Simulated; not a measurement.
**Grüneisen parameters and expansion of BeS (F-43m)**

Wanted: mode Grüneisen parameters of BeS and a free-energy fit over volumes.

Measurements to reproduce:
- heat capacity C_P per formula unit 34.2 J/mol/K and bulk modulus 105 GPa near room temperature (given in “High-Throughput Prediction of Finite-Temperature Properties using the Quasi-Harmonic Approximation”, 2016, arXiv:1603.06924)

Calculated with an electronic-structure code; DFT PBE, scalar-relativistic, plane waves, PAW.

The database entry behind the starting cell differs from later determinations by our own check (0.1 to 0.3 % short, probably kX units), so it need not match the best structure at ambient conditions.

## (1) Set-up

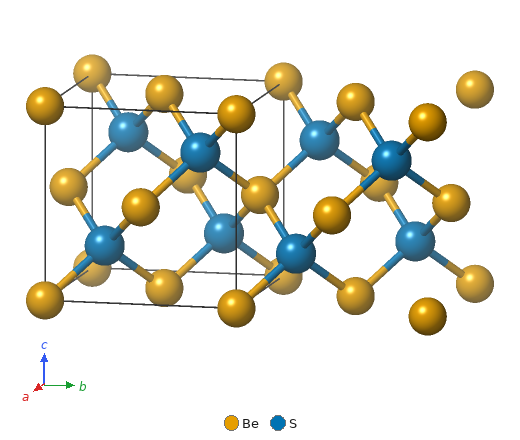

The starting structure, seen slightly off an axis (beryllium orange, sulfur blue). 1×2×1 cells are drawn. This picture shows the conventional cell, with its axes. Bonds to atoms that aren't drawn are left out. Some periodic images of atoms are drawn too.

## (2) Probe on a coarse mesh

Before spending time, one coarse run tells the gap and the pressure of the starting cell.

input.yaml reads:

```yaml
crystal:
  lattice:
    - [0.0, 2.425, 2.425]
    - [2.425, 0.0, 2.425]
    - [2.425, 2.425, 0.0]
  atoms:
    - { symbol: Be, position: [0.0, 0.0, 0.0] }
    - { symbol: S, position: [0.25, 0.25, 0.25] }
kpoints:
  mp_grid: { grid: [6, 6, 6] }
hamiltonian:
  xc: pbe
scf:
  occupations: { method: gaussian, width: 0.1 }
output:
  forces: true
  stress: true
  eigenvalues: true
```

Started as:

```
dft run input.yaml --threads 2 --pin off --max-ram 5120MiB --backend cpu --events-out ev --progress --plain --runs-dir out
```

Numbers of over 12 decimals in the logs are rounded to 6 here.

The log of the run:

```text
Engine: dft, aarch64-unknown-linux-gnu
Pseudopotentials: kind: paw
Pseudopotential: Be, paw, valence charge 2, recommended cutoff 420 eV (normal), Be.paw
Pseudopotential: S, paw, valence charge 6, recommended cutoff 420 eV (normal), S.paw
Functional definition: PBE
  parameter kappa = 0.804
  parameter beta = 0.066725
  exchange = pbe_x(kappa = kappa, mu = beta*pi^2/3)
  correlation = pbe_c(beta = beta)
Crystal: 2 atoms, lattice volume = 28.521 Å³
Basis set: ecut = 420 eV, 537 PW (Γ), exchange–correlation on 48×48×48 points (8 copies of the dense FFT grid, shifted against one another)
Bands: 8, of which v1, the nominal top of the filled ones, is band 4 counted from 1 (3 counted from 0)
Symmetry: 24 space group operations
Space group: F-43m (ITA 216), of the structure as read, at distance tolerance 3.1e-5 Å
k-points: 16 of 216 (time reversal used)
Non-local potential: Be, projectors of the file, l = 0: 2, l = 1: 2, l = 2: 1
Non-local potential: S, projectors of the file, l = 0: 2, l = 1: 2, l = 2: 2
PAW form: soft (Blöchl's): semilocal exchange-correlation on the pseudo side does not see the compensation charge
PAW one-centre angular grid: Be, 110 points (default); XC on 64 Gauss nodes
PAW one-centre angular grid: S, 110 points (default); XC on 64 Gauss nodes
Initial density: superposition of atomic densities (neutral atoms: chi_scale 0, normalization atom), corrected by the library's trained network
Initial wavefunctions: pseudopotential atomic-orbital guess
Functional: x = pbe(κ = 0.804, μ = 0.219515), c = pbe(β = 0.066725)
SCF iter   1: F=—  HF=-996.960928 eV  |F-HF|=—  |Δ(HF+E_count)|=         —  Δρ=7.33e-4  dr2=1.46e-4  ethr=1.77e-3  ⟨swp⟩=5.2  Hψ=1047  notcnv=0
preconditioner: auto → none  [insulator: Δε(μ)=3.109 eV  Ē_g=12.793 eV  σ=0.100 eV  W_gap=1.00  n_scr=0 (ndim 8)  ℏωp=19.7 eV  f_vac=0.000  D(μ)=0.00/eV (n_scr^D=0)  ε∞_Penn≈3.4]
SCF iter   2: F=—  HF=-996.960506 eV  |F-HF|=—  |Δ(HF+E_count)|=   4.22e-4  Δρ=4.39e-4  dr2=4.72e-5  ethr=1.82e-6  ⟨swp⟩=2.3  Hψ=317  notcnv=0
SCF iter   3: F=—  HF=-996.960546 eV  |F-HF|=—  |Δ(HF+E_count)|=   3.96e-5  Δρ=1.68e-4  dr2=3.18e-6  ethr=5.90e-7  ⟨swp⟩=2.2  Hψ=183  notcnv=0
SCF iter   4: F=—  HF=-996.960575 eV  |F-HF|=—  |Δ(HF+E_count)|=   2.91e-5  Δρ=5.78e-5  dr2=5.45e-7  ethr=3.97e-8  ⟨swp⟩=2.4  Hψ=186  notcnv=0
iter 5 did not close the SCF: its close was put off for the readings that it lacked (scf_convergence_deferred on its scf_iter line)
SCF iter   5: F=-996.960579 eV  HF=-996.960579 eV  |F-HF|=4.21e-8  |Δ(HF+E_count)|=   4.67e-6  Δρ=1.61e-5  dr2=8.36e-8  ethr=6.81e-9  ⟨swp⟩=2.5  Hψ=193  notcnv=0
SCF iter   6: F=-996.960579 eV  HF=-996.960579 eV  |F-HF|=1.10e-9  |Δ(HF+E_count)|=   7.11e-8  Δρ=2.69e-6  dr2=2.50e-9  ethr=1.05e-9  ⟨swp⟩=2.2  Hψ=461  notcnv=0
SCF 1 converged in 6 iterations: F = -996.960579 eV  dr2 = 2.50e-9
  greatest PAW one-centre occupation: 0.849 electrons in one spin orbital (limit 2), on the S atom at site 1 (counted from 0), in its partial waves of l = 0
SCF converged after 6 iterations
Free energy (F): -996.960579 eV
Harris-Foulkes:  -996.960579 eV  (|F-HF|=1.10e-9)
Internal energy: -996.960579 eV  (E = F + TS)
E sigma→0 (E₀):  -996.960579 eV
Fermi energy:    6.896060 eV
--- Per-component energies (eV) ---
  E_band       = 1.506427
  E_kinetic    = 128.379416
  E_local      = -115.677071  (includes V_loc(G=0)·N_el)
  E_nonlocal   = 32.782271
  E_hartree    = 35.649793
  E_xc         = -117.326546
  E_vxc        = -108.855831  (∫ρ·V_xc dr)
  E_paw        = -659.948053  (= ΣΔE_a)
  E_vpaw       = -6.421682  (= ΣTr[D̂ρ^β])
  E_aug_tail   = 0.000001  (compensation charges beyond the density's cutoff)
  E_ewald      = -300.820390
  E_smearing   = -0.000000  (= −TS)
  E_closure    = -0.000000  (closes the sum)
  Σ components = -996.960579   (vs F -996.960579, Δ=0.00e0)
--- Forces (eV/Å), atoms counted from 1 ---
  atom   1  Be     0.00000000    -0.00000000    -0.00000000
  atom   2  S      0.00000000    -0.00000000     0.00000000
  max |Σ_I F_I| component: 3.91e-16 eV/Å
--- Stress (GPa, compression-positive) ---
        1.583605      -0.000000      -0.000000
       -0.000000       1.583605       0.000000
       -0.000000       0.000000       1.583605
  P = ⅓ Tr σ = 1.5836 GPa (15.836 kbar)
--- Band table (eV; the first three rows and the last of 16) ---
  k-point 0: bands = ["-8.3501", "5.3417", "5.3417", "5.3417", "10.9922", "10.9922", "10.9922", "11.2289"]
  k-point 1: bands = ["-8.0395", "3.4529", "5.0156", "5.0156", "10.9207", "11.5556", "11.5556", "13.2017"]
  k-point 2: bands = ["-7.2645", "0.7821", "4.5123", "4.5123", "10.8474", "11.9778", "11.9778", "15.7373"]
  k-point 15: bands = ["-6.1562", "0.7428", "1.9243", "2.1509", "10.4835", "11.9839", "15.3478", "15.7699"]
```

Elapsed: 0.37 s, on 2 threads of Arm Neoverse V2, shared host; peak memory 0.24 GiB.

A gap read on the k-mesh alone can miss the band edges.

Numbers from this step:

- pressure: 1.584 GPa
- gap on the k-mesh: 3.109 eV
- volume per atom: 14.26 Å³

The start is under 1.6 GPa at this level and looks like an insulator or semiconductor on this mesh.

## (3) Finding the static equilibrium

Phonons are second derivatives about a minimum, so cell and atoms are relaxed first, inside the symmetry of the start.

input.yaml, the sections that differ from step 2:

```yaml
kpoints:
  mp_grid: { grid: [8, 8, 8] }
scf:
  occupations: { method: gaussian, width: 0.02 }
relax:
  adjacent_minimum: "off"
  f_tol: 0.005
  max_steps: 80
  cell: { stress_tol: 0.05 }
# crystal, hamiltonian, output: as in step 2
```

The log of the run:

```text
[...]
Crystal: 2 atoms, lattice volume = 28.521 Å³
Basis set: ecut = 420 eV, 537 PW (Γ), exchange–correlation on 48×48×48 points (8 copies of the dense FFT grid, shifted against one another)
Bands: 8, of which v1, the nominal top of the filled ones, is band 4 counted from 1 (3 counted from 0)
Symmetry: 24 space group operations
[...]
k-points: 29 of 512 (time reversal used)
[...]
SCF iter   1: F=—  HF=-996.963645 eV  |F-HF|=—  |Δ(HF+E_count)|=         —  Δρ=7.58e-4  dr2=1.58e-4  ethr=1.77e-3  ⟨swp⟩=5.6  Hψ=1930  notcnv=0
[...]
SCF iter   6: F=-996.963258 eV  HF=-996.963258 eV  |F-HF|=4.90e-10  |Δ(HF+E_count)|=   1.03e-8  Δρ=1.59e-6  dr2=8.47e-10  ethr=6.11e-10  ⟨swp⟩=2.1  Hψ=824  notcnv=0
SCF 1 converged in 6 iterations: F = -996.963258 eV  dr2 = 8.47e-10
[...]
relax step   1: F+E_penalty+E_count = -996.96325840 eV  Δ(F+E_penalty+E_count) = +0.000e0 eV  max|allowed force component| = 1.584e-16 eV/Å  Δτ_max = 0.0000 Å  P = +1.545 GPa  Ω = 28.521 Å³  (6 SCF iters, dr2 threshold 1.00e-7 eV, accepted)
Crystal: 2 atoms, lattice volume = 28.787 Å³
[...]
iter 1 solved again at ethr=2.63e-6 eV; its pass at ethr=3.10e-3 eV (dr2=2.11e-4 eV) is discarded
[...]
SCF iter   4: F=-996.965051 eV  HF=-996.965051 eV  |F-HF|=5.69e-8  |Δ(HF+E_count)|=   1.68e-8  Δρ=1.76e-5  dr2=5.61e-8  ethr=2.50e-9  ⟨swp⟩=5.1  Hψ=1189  notcnv=0
SCF 2 converged in 4 iterations: F = -996.965051 eV  dr2 = 5.61e-8
relax step   2: F+E_penalty+E_count = -996.96505076 eV  Δ(F+E_penalty+E_count) = -1.792e-3 eV  max|allowed force component| = 9.714e-17 eV/Å  Δτ_max = 0.0000 Å  P = +0.643 GPa  Ω = 28.787 Å³  energy of the carried Pulay correction = -1.768e-5 eV  (4 SCF iters, dr2 threshold 2.00e-7 eV, accepted)
Crystal: 2 atoms, lattice volume = 28.979 Å³
[...]
SCF iter   4: F=-996.965432 eV  HF=-996.965432 eV  |F-HF|=3.35e-8  |Δ(HF+E_count)|=   2.63e-8  Δρ=1.30e-5  dr2=3.17e-8  ethr=2.50e-9  ⟨swp⟩=5.0  Hψ=1174  notcnv=0
SCF 3 converged in 4 iterations: F = -996.965432 eV  dr2 = 3.17e-8
[...]
relax step   3: F+E_penalty+E_count = -996.96543245 eV  Δ(F+E_penalty+E_count) = -3.817e-4 eV  max|allowed force component| = 6.476e-17 eV/Å  Δτ_max = 0.0000 Å  P = +0.015 GPa  Ω = 28.979 Å³  energy of the carried Pulay correction = -3.038e-5 eV  (4 SCF iters, dr2 threshold 2.00e-7 eV, accepted)
[...]
SCF iter   1: F=—  HF=-996.965445 eV  |F-HF|=—  |Δ(HF+E_count)|=         —  Δρ=1.45e-5  dr2=3.24e-8  ethr=8.36e-7  ⟨swp⟩=2.2  Hψ=2544  notcnv=0
eigensolver tolerance schedule: the retry pair's looser diagonalisation over-reported the residual by 2062.93 of it (diagonalisation noise at 1.25 of the residual, at the tolerance the schedule requests for it); recorded, not acted on — ethr = c·dr2/N_el stays at c = 1.0e-1
[...]
SCF iter   2: F=—  HF=-996.965461 eV  |F-HF|=—  |Δ(HF+E_count)|=   1.65e-5  Δρ=8.03e-6  dr2=9.37e-9  ethr=4.05e-10  ⟨swp⟩=2.1  Hψ=354  notcnv=0
[...]
SCF iter   5: F=-996.965461 eV  HF=-996.965461 eV  |F-HF|=1.36e-12  |Δ(HF+E_count)|=  1.76e-11  Δρ=9.34e-8  dr2=3.10e-12  ethr=1.00e-12  ⟨swp⟩=5.1  Hψ=816  notcnv=0
SCF 4 converged in 5 iterations: F = -996.965461 eV  dr2 = 3.10e-12
relax step   4: F+E_penalty+E_count = -996.96546124 eV  Δ(F+E_penalty+E_count) = -2.878e-5 eV  max|allowed force component| = 8.211e-17 eV/Å  Δτ_max = 0.0000 Å  P = +0.017 GPa  Ω = 28.979 Å³  stress off target by 1.70e-2 GPa  SCF on the basis re-selected at this cell (its energy is not comparable with the rows above)  (5 SCF iters)
basis re-selected at this cell: Δ(F+E_penalty+E_count) = -2.878e-5 eV, ΔP = +0.002 GPa vs the last step (what re-selecting the basis moved, of the pressure what is left beyond the Pulay correction that the steps carried, after the strain that the cell walked since its last selection, with what the two solves' SCF thresholds leave and, on support functions, any second-order correction that the steps lacked; it is no m [...]
SCF converged after 5 iterations
Free energy (F): -996.965461 eV
[...]
Internal energy: -996.965461 eV  (E = F + TS)
E sigma→0 (E₀):  -996.965461 eV
Fermi energy:    6.730320 eV
[...]
--- Stress (GPa, compression-positive) ---
        0.017018      -0.000000      -0.000000
       -0.000000       0.017018       0.000000
       -0.000000       0.000000       0.017018
  P = ⅓ Tr σ = 0.0170 GPa (0.170 kbar)
--- Band table (eV; the first three rows and the last of 29) ---
[...]
--- Relaxed structure (3 steps of the walk, 3 accepted, 1 SCFs on fresh bases) ---
  F+E_penalty+E_count = -996.96546124 eV   max|allowed force component| = 8.211e-17 eV/Å   (the final SCF, on the basis selected at the relaxed cell)
  cell:  # Å, volume = 28.9793 Å³
    - [0, 2.437919, 2.437919]
    - [2.437919, 0, 2.437919]
    - [2.437919, 2.437919, 0]
  atoms:
    - { symbol: Be, position: [0, 0, 0] }
    - { symbol: S, position: [0.25, 0.25, 0.25] }
```

The job ended after 2.1 s (2 threads; peak memory 0.27 GiB).

Relaxation path:

| step | energy less that of the first step (eV) | largest force component (eV/Å) | pressure (GPa) | volume (Å³) |
| --- | --- | --- | --- | --- |
| 1 | 0.0000 | 0.0000 | 1.55 | 28.52 |
| 2 | -0.0018 | 0.0000 | 0.64 | 28.79 |
| 3 | -0.0022 | 0.0000 | 0.01 | 28.98 |
| 4* | -0.0022 | 0.0000 | 0.02 | 28.98 |

Relaxation steps marked * repeat the geometry before them on a plane-wave basis chosen anew for their cell, so energy and pressure can jump there.

The run keeps the 24 symmetry operations that it works with, so distortions that break them were not tested.

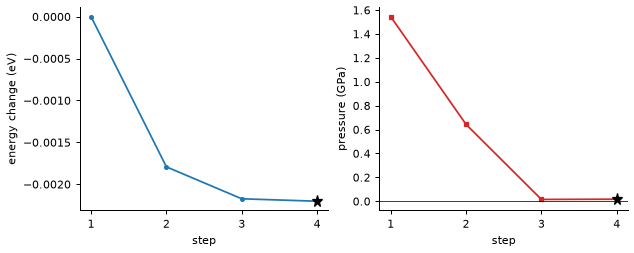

Energy and pressure along the relaxation. Stars mark steps on a basis chosen anew.

| conventional cell, symmetrised | before | after | change |
| --- | --- | --- | --- |
| a (Å) | 4.850 | 4.876 | +0.5 % |
| b (Å) | 4.850 | 4.876 | +0.5 % |
| c (Å) | 4.850 | 4.876 | +0.5 % |
| volume (Å³/atom) | 14.26 | 14.49 | +1.6 % |

The relaxed structure:

```
Be S
1.0
     0.00000    2.43792    2.43792
     2.43792    0.00000    2.43792
     2.43792    2.43792    0.00000
Be S
1 1
Direct
  0.00000 0.00000 0.00000
  0.25000 0.25000 0.25000
```

This step gave:

| Property | Result |
| --- | --- |
| pressure | 0.01702 GPa |
| gap on the k-mesh | 3.145 eV |
| volume per atom | 14.49 Å³ |

The relaxation ends with a pressure of 0.02 GPa.

## (4) Tight relaxation

The relaxation is repeated with tighter thresholds on force and stress, since phonons are sensitive to what is left; a change of mesh or smearing in the input moves the cell too.

input.yaml, the sections that differ from step 3:

```yaml
crystal:
  lattice:
    - [0.0, 2.4379188697, 2.4379188697]
    - [2.4379188697, 0.0, 2.4379188697]
    - [2.4379188697, 2.4379188697, 0.0]
  atoms:
    - { symbol: Be, position: [0.0, 0.0, 0.0] }
    - { symbol: S, position: [0.25, 0.25, 0.25] }
scf:
  occupations: { method: fixed }
relax:
  adjacent_minimum: "off"
  f_tol: 0.001
  max_steps: 60
  cell: { stress_tol: 0.01 }
# kpoints, hamiltonian, output: as in step 3
```

The log of the run:

```text
[...]
Crystal: 2 atoms, lattice volume = 28.979 Å³
Basis set: ecut = 420 eV, 537 PW (Γ), exchange–correlation on 48×48×48 points (8 copies of the dense FFT grid, shifted against one another)
Bands: 8, of which v1, the nominal top of the filled ones, is band 4 counted from 1 (3 counted from 0)
Symmetry: 24 space group operations
[...]
k-points: 29 of 512 (time reversal used)
[...]
-0.000000       0.000000       0.007020
  P = ⅓ Tr σ = 0.0070 GPa (0.070 kbar)
--- Band table (eV; the first three rows and the last of 29) ---
[...]
--- Relaxed structure (2 steps of the walk, 2 accepted, 1 SCFs on fresh bases) ---
[...]
cell:  # Å, volume = 28.9824 Å³
    - [0, 2.438006, 2.438006]
    - [2.438006, 0, 2.438006]
    - [2.438006, 2.438006, 0]
  atoms:
    - { symbol: Be, position: [0, 0, 0] }
    - { symbol: S, position: [0.25, 0.25, 0.25] }
[key lines of the parts left out:]
SCF converged after 4 iterations
Free energy (F): -996.965461 eV
Fermi energy:    5.156696 eV
```

It took 1.6 s on 2 threads; peak memory 0.27 GiB.

Little changed from the start: no atom moved by 0.005 Å and no cell edge by 0.1 %.

This step gave:

```
pressure : 0.007020 GPa
```

The residual pressure is 0.0070 GPa, small enough for phonons.

(Part 1 of 3 ends here.)

[Logs are printed without paths, hosts, clocks, repeated set-up lines and the standing remarks that a program may print on its own settings, such as how far it seeks lower states.]

[Hosts, paths, dates, database ids (printed as entryN), source tags and the programs' standing remarks are cut or masked in the printed files.]

[A step with changed settings may run another functional than the one named; its input shows which.]

[Of the runs on displaced cells, only some may be shown.]
